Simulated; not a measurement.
# Preparing YPO4 (I4_1/amd) as a host crystal, part 2 of 2

Aim: the runs on the perfect crystal YPO4 (I4_1/amd) that a defect calculation needs first.

Plane-wave PAW DFT, LDA; single point of the host's primitive cell on a dense mesh (the session's first sound run).

So far: The structure; Primitive cell on a dense mesh; Self-consistent run; Defect free supercell relaxed from its symmetric sites.

### Step 5. Defect free supercell relaxed from displaced atoms

This step: plane-wave PAW DFT, LDA; relaxation of the defect-free supercell from random displacements, a test of the host's stability.

Contents of pristine.rattled/input.yaml:

```yaml
crystal:
  lattice:
    - [0.0, 6.8120032221, 5.961320213]
    - [6.8120032221, 0.0, 5.961320213]
    - [6.8120032221, 6.8120032221, 0.0]
  atoms:
    - { symbol: "Y", position: [0.0, 0.0, 0.0] }
    - { symbol: "Y", position: [0.25, 0.25, 0.25] }
    - { symbol: "Y", position: [0.5, 0.5, 0.5] }
    - { symbol: "Y", position: [0.75, 0.75, 0.75] }
    - { symbol: "Y", position: [0.125, 0.625, 0.875] }
    - { symbol: "Y", position: [0.375, 0.875, 0.125] }
    - { symbol: "Y", position: [0.625, 0.125, 0.375] }
    - { symbol: "Y", position: [0.875, 0.375, 0.625] }
    - { symbol: P, position: [0.125, 0.625, 0.375] }
    - { symbol: P, position: [0.375, 0.875, 0.625] }
    - { symbol: P, position: [0.625, 0.125, 0.875] }
    - { symbol: P, position: [0.875, 0.375, 0.125] }
    - { symbol: P, position: [0.0, 0.0, 0.5] }
    - { symbol: P, position: [0.25, 0.25, 0.75] }
    - { symbol: P, position: [0.5, 0.5, 0.0] }
    - { symbol: P, position: [0.75, 0.75, 0.25] }
    - { symbol: O, position: [0.0813462288, 0.2575740369, 0.7424259631] }
    - { symbol: O, position: [0.3313462288, 0.5075740369, 0.9924259631] }
    - { symbol: O, position: [0.5813462288, 0.7575740369, 0.2424259631] }
    - { symbol: O, position: [0.8313462288, 0.0075740369, 0.4924259631] }
    - { symbol: O, position: [0.2063462288, 0.8825740369, 0.7936537712] }
    - { symbol: O, position: [0.4563462288, 0.1325740369, 0.0436537712] }
    - { symbol: O, position: [0.7063462288, 0.3825740369, 0.2936537712] }
    - { symbol: O, position: [0.9563462288, 0.6325740369, 0.5436537712] }
    - { symbol: O, position: [0.1325740369, 0.4563462288, 0.3674259631] }
    - { symbol: O, position: [0.3825740369, 0.7063462288, 0.6174259631] }
    - { symbol: O, position: [0.6325740369, 0.9563462288, 0.8674259631] }
    - { symbol: O, position: [0.8825740369, 0.2063462288, 0.1174259631] }
    - { symbol: O, position: [0.0075740369, 0.8313462288, 0.6686537712] }
    - { symbol: O, position: [0.2575740369, 0.0813462288, 0.9186537712] }
    - { symbol: O, position: [0.5075740369, 0.3313462288, 0.1686537712] }
    - { symbol: O, position: [0.7575740369, 0.5813462288, 0.4186537712] }
    - { symbol: O, position: [0.1686537712, 0.9924259631, 0.3313462288] }
    - { symbol: O, position: [0.4186537712, 0.2424259631, 0.5813462288] }
    - { symbol: O, position: [0.6686537712, 0.4924259631, 0.8313462288] }
    - { symbol: O, position: [0.9186537712, 0.7424259631, 0.0813462288] }
    - { symbol: O, position: [0.0436537712, 0.3674259631, 0.1325740369] }
    - { symbol: O, position: [0.2936537712, 0.6174259631, 0.3825740369] }
    - { symbol: O, position: [0.5436537712, 0.8674259631, 0.6325740369] }
    - { symbol: O, position: [0.7936537712, 0.1174259631, 0.8825740369] }
    - { symbol: O, position: [0.1174259631, 0.7936537712, 0.2063462288] }
    - { symbol: O, position: [0.3674259631, 0.0436537712, 0.4563462288] }
    - { symbol: O, position: [0.6174259631, 0.2936537712, 0.7063462288] }
    - { symbol: O, position: [0.8674259631, 0.5436537712, 0.9563462288] }
    - { symbol: O, position: [0.2424259631, 0.4186537712, 0.7575740369] }
    - { symbol: O, position: [0.4924259631, 0.6686537712, 0.0075740369] }
    - { symbol: O, position: [0.7424259631, 0.9186537712, 0.2575740369] }
    - { symbol: O, position: [0.9924259631, 0.1686537712, 0.5075740369] }
basis:
  ecutwfc: 700
  xc_grid: 2
hamiltonian:
  xc: lda
kpoints:
  mp_grid: { grid: [1, 1, 1] }
scf:
  occupations: { method: fermi_dirac, width: 0.01 }
  max_iter: 80
output:
  forces: true
relax:
  f_tol: 0.01
  max_steps: 120
  random_displacement: { amplitude: 0.08, seed: 57 }
checkpoint:
  write: "../pristine.rattled.run"
  compress: false
  write_wavefunctions: false
  write_every: 100000
```

Run with:

```console
$ dft run input.yaml --threads 4 --pin off --max-ram 7536MiB --backend cpu --events-out ev --progress --plain --runs-dir out
```

Numbers of over 12 decimals in the logs are rounded to 6 here.

The log of the run:

```text
[...]
Crystal: 48 atoms, lattice volume = 553.251 Å³
Basis set: ecut = 700 eV, 23257 PW (Γ), exchange–correlation on 160×160×180 points (8 copies of the dense FFT grid, shifted against one another)
Bands: 208, of which v1, the nominal top of the filled ones, is band 160 counted from 1 (159 counted from 0)
Symmetry: 1 space group operations
k-points: 1
[...]
SCF iter   1: F=—  HF=-53607.340405 eV  |F-HF|=—  |Δ(HF+E_count)|=         —  Δρ=1.62e-2  dr2=1.23e0  ethr=1.77e-3  ⟨swp⟩=7.0  Hψ=1041  notcnv=0  defer=12
[...]
SCF iter   8: F=-53606.999956 eV  HF=-53606.999956 eV  |F-HF|=9.64e-9  |Δ(HF+E_count)|=   2.50e-7  Δρ=5.51e-6  dr2=1.51e-7  ethr=7.81e-10  ⟨swp⟩=4.0  Hψ=588  notcnv=0
SCF 1 converged in 8 iterations: F = -53606.999956 eV  dr2 = 1.51e-7
[...]
relax step   1: F+E_penalty+E_count = -53606.99995638 eV  Δ(F+E_penalty+E_count) = +0.000e0 eV  max|allowed force component| = 8.463e0 eV/Å  Δτ_max = 0.0000 Å  (8 SCF iters, dr2 threshold 2.50e-6 eV, accepted)
[...]
relax step   2: F+E_penalty+E_count = -53610.20872122 eV  Δ(F+E_penalty+E_count) = -3.209e0 eV  max|allowed force component| = 5.346e0 eV/Å  Δτ_max = 0.1393 Å  (6 SCF iters, dr2 threshold 1.00e-4 eV, accepted)
relax step   3: F+E_penalty+E_count = -53611.82505096 eV  Δ(F+E_penalty+E_count) = -1.616e0 eV  max|allowed force component| = 9.269e-2 eV/Å  Δτ_max = 0.0909 Å  (6 SCF iters, dr2 threshold 1.00e-4 eV, accepted)
relax step   4: F+E_penalty+E_count = -53611.82924551 eV  Δ(F+E_penalty+E_count) = -4.195e-3 eV  max|allowed force component| = 2.042e-3 eV/Å  Δτ_max = 0.0130 Å  (5 SCF iters, dr2 threshold 5.37e-7 eV, accepted)
iter 1 solved again at ethr=1.07e-10 eV; its pass at ethr=3.10e-3 eV (dr2=3.42e-7 eV) is discarded
[...]
SCF iter   3: F=-53611.829246 eV  HF=-53611.829246 eV  |F-HF|=2.61e-8  |Δ(HF+E_count)|=   1.40e-8  Δρ=2.85e-6  dr2=3.90e-8  ethr=3.13e-11  ⟨swp⟩=4.0  Hψ=584  notcnv=0
SCF 5 converged in 3 iterations: F = -53611.829246 eV  dr2 = 3.90e-8
relax step   5: F+E_penalty+E_count = -53611.82924555 eV  Δ(F+E_penalty+E_count) = -4.046e-8 eV  max|allowed force component| = 2.049e-3 eV/Å  Δτ_max = 0.0000 Å  (3 SCF iters, accepted)
SCF converged after 3 iterations
Free energy (F): -53611.829246 eV
[...]
Internal energy: -53611.829246 eV  (E = F + TS)
E sigma→0 (E₀):  -53611.829246 eV
Fermi energy:    9.913816 eV
[...]
--- Forces (eV/Å), atoms counted from 1 ---
  atom   1  Y     -0.00038870     0.00033050     0.00076793
  atom   2  Y     -0.00031505    -0.00015136    -0.00028006
  atom   3  Y      0.00048417     0.00019414    -0.00029127
  atom   4  Y     -0.00010912    -0.00047689    -0.00019621
  atom   5  Y      0.00046914    -0.00028392     0.00075274
  atom   6  Y     -0.00032817     0.00039220    -0.00002711
  atom   7  Y     -0.00013480    -0.00038581    -0.00036693
  atom   8  Y     -0.00014044     0.00073440     0.00019050
  atom   9  P      0.00081205     0.00006557     0.00041795
  atom  10  P      0.00021437    -0.00065030     0.00004378
  atom  11  P     -0.00012260    -0.00066711     0.00058740
  atom  12  P      0.00052944     0.00033718     0.00046714
  atom  13  P     -0.00030558    -0.00049095    -0.00038468
  atom  14  P     -0.00026917     0.00055783     0.00005417
  atom  15  P     -0.00009301    -0.00118140     0.00019857
  atom  16  P     -0.00026843     0.00034303    -0.00022801
  atom  17  O      0.00105069     0.00007564    -0.00035837
  atom  18  O     -0.00060621    -0.00069429    -0.00092226
  atom  19  O      0.00027029     0.00033062    -0.00008600
  atom  20  O      0.00066060    -0.00054051    -0.00082997
  atom  21  O      0.00018110    -0.00103566    -0.00044801
  atom  22  O      0.00006617     0.00013096    -0.00059368
  atom  23  O      0.00004477    -0.00132142    -0.00113526
  atom  24  O      0.00110552    -0.00012056    -0.00093870
  atom  25  O     -0.00086104     0.00078119    -0.00092941
  atom  26  O     -0.00092574    -0.00067345    -0.00083865
  atom  27  O     -0.00064414     0.00096834    -0.00153206
  atom  28  O     -0.00084062     0.00094792    -0.00204971
  atom  29  O     -0.00063768    -0.00012140    -0.00021128
  atom  30  O     -0.00060442     0.00030334    -0.00120105
  atom  31  O     -0.00024271     0.00029365    -0.00110739
  atom  32  O     -0.00038689     0.00091272    -0.00107262
  atom  33  O      0.00082041    -0.00014532     0.00148823
  atom  34  O      0.00017516     0.00002872     0.00075179
  atom  35  O     -0.00021998    -0.00038034     0.00043639
  atom  36  O     -0.00088984     0.00058771     0.00040515
  atom  37  O     -0.00010682    -0.00012246     0.00074547
  atom  38  O     -0.00064509     0.00111350     0.00085276
  atom  39  O     -0.00017568     0.00011916     0.00109711
  atom  40  O      0.00075648     0.00090165     0.00039040
  atom  41  O      0.00041754    -0.00030699     0.00138235
  atom  42  O     -0.00000727    -0.00000861     0.00067217
  atom  43  O     -0.00021733     0.00002434    -0.00008946
  atom  44  O      0.00053495    -0.00074495     0.00016957
  atom  45  O      0.00020427    -0.00049568     0.00084659
  atom  46  O      0.00061919    -0.00020594     0.00107823
  atom  47  O      0.00098685     0.00062379     0.00072522
  atom  48  O      0.00007617     0.00016063     0.00156839
  max |Σ_I F_I| component: 5.34e-5 eV/Å
--- Relaxed structure (5 steps of the walk, 5 accepted, 0 SCFs on fresh bases) ---
  F+E_penalty+E_count = -53611.82924555 eV   max|allowed force component| = 2.049e-3 eV/Å
  atoms:
    - { symbol: Y, position: [0.000569, 0.001148, -0.000337] }
    - { symbol: Y, position: [0.250653, 0.251068, 0.249747] }
    - { symbol: Y, position: [0.500580, 0.501149, 0.499657] }
    - { symbol: Y, position: [0.750658, 0.751072, 0.749741] }
    - { symbol: Y, position: [0.125662, 0.626060, 0.874745] }
    - { symbol: Y, position: [0.375567, 0.876155, 0.124660] }
    - { symbol: Y, position: [0.625659, 0.126071, 0.374739] }
    - { symbol: Y, position: [0.875568, 0.376155, 0.624659] }
    - { symbol: P, position: [0.125578, 0.626136, 0.374665] }
    - { symbol: P, position: [0.375654, 0.876065, 0.624752] }
    - { symbol: P, position: [0.625576, 0.126158, 0.874661] }
    - { symbol: P, position: [0.875660, 0.376078, 0.124727] }
    - { symbol: P, position: [0.000652, 0.001066, 0.499738] }
    - { symbol: P, position: [0.250583, 0.251141, 0.749661] }
    - { symbol: P, position: [0.500657, 0.501070, -0.000247] }
    - { symbol: P, position: [0.750565, 0.751161, 0.249652] }
    - { symbol: O, position: [0.081973, 0.258575, 0.742157] }
    - { symbol: O, position: [0.332020, 0.508537, 0.992275] }
    - { symbol: O, position: [0.581936, 0.758596, 0.242179] }
    - { symbol: O, position: [0.832045, 0.008504, 0.492231] }
    - { symbol: O, position: [0.207034, 0.883506, 0.793420] }
    - { symbol: O, position: [0.456959, 0.133601, 0.043331] }
    - { symbol: O, position: [0.707051, 0.383519, 0.293403] }
    - { symbol: O, position: [0.956956, 0.633586, 0.543328] }
    - { symbol: O, position: [0.133027, 0.457510, 0.367184] }
    - { symbol: O, position: [0.383113, 0.707433, 0.617272] }
    - { symbol: O, position: [0.633016, 0.957552, 0.867153] }
    - { symbol: O, position: [0.883094, 0.207478, 0.117214] }
    - { symbol: O, position: [0.008090, 0.832452, 0.668414] }
    - { symbol: O, position: [0.258024, 0.082529, 0.918333] }
    - { symbol: O, position: [0.508104, 0.332443, 0.168413] }
    - { symbol: O, position: [0.758028, 0.582544, 0.418313] }
    - { symbol: O, position: [0.169314, 0.993567, 0.331117] }
    - { symbol: O, position: [0.419254, 0.243649, 0.581041] }
    - { symbol: O, position: [0.669312, 0.493586, 0.831121] }
    - { symbol: O, position: [0.919219, 0.743681, 0.081022] }
    - { symbol: O, position: [0.044325, 0.368581, 0.132182] }
    - { symbol: O, position: [0.294225, 0.618664, 0.382127] }
    - { symbol: O, position: [0.544313, 0.868592, 0.632197] }
    - { symbol: O, position: [0.794250, 0.118658, 0.882096] }
    - { symbol: O, position: [0.118093, 0.794787, 0.206031] }
    - { symbol: O, position: [0.368155, 0.044722, 0.456126] }
    - { symbol: O, position: [0.618087, 0.294835, 0.706041] }
    - { symbol: O, position: [0.868182, 0.544739, 0.956100] }
    - { symbol: O, position: [0.243099, 0.419796, 0.757121] }
    - { symbol: O, position: [0.493181, 0.669726, 0.007204] }
    - { symbol: O, position: [0.743077, 0.919826, 0.257097] }
    - { symbol: O, position: [0.993143, 0.169738, 0.507183] }
```

Elapsed: 17 s, on 4 threads of Intel Xeon Platinum 8375C at 2.90GHz (Ice Lake), shared host; peak memory 1.3 GiB.

Relaxation path:

| step | energy less that of the first step (eV) | largest force component (eV/Å) |
| --- | --- | --- |
| 1 | 0.0000 | 8.4628 |
| 2 | -3.2088 | 5.3459 |
| 3 | -4.8251 | 0.0927 |
| 4 | -4.8293 | 0.0020 |
| 5 | -4.8293 | 0.0020 |

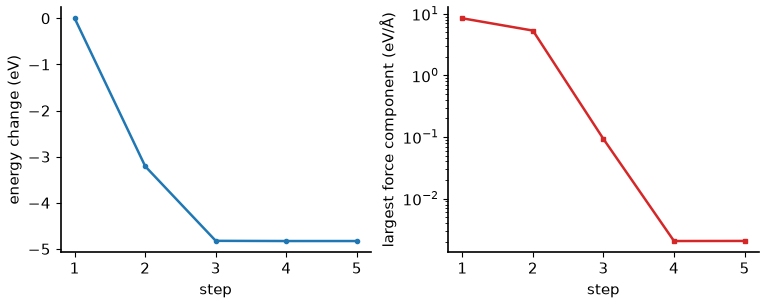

Energy and largest force along the relaxation.

The relaxation ends 101 meV an atom lower than the displaced start, with a largest force component of 0.0020 eV/Å.

### Step 6. Results

| Quantity | Value |
| --- | --- |
| supercell relaxed in its symmetry less the displaced and relaxed one | 0.000 eV |
| energy an atom at the zone centre alone less that on the dense mesh | -0.006 eV |

**Reading.** Step 5: The energy fell by 4.829 eV from the randomly displaced start; the atoms end within 0.005 Å of the sites as typed, once the mean shift is taken out. The displaced cell ends within 0.01 eV of the symmetric one relaxed in its symmetry, so no lower structure shows in this supercell. All at zero temperature.

[Logs are printed without paths, hosts, clocks, repeated set-up lines and the standing remarks that a program may print on its own settings, such as how far it seeks lower states.]

[Hosts, paths, dates, database ids (printed as entryN), source tags and the programs' standing remarks are cut or masked in the printed files.]

[Runs of the host that timed out are not shown.]

[For some hosts the program warned that the k-mesh of the response run may be too coarse for force constants and the static dielectric constant; such warnings are not always shown.]
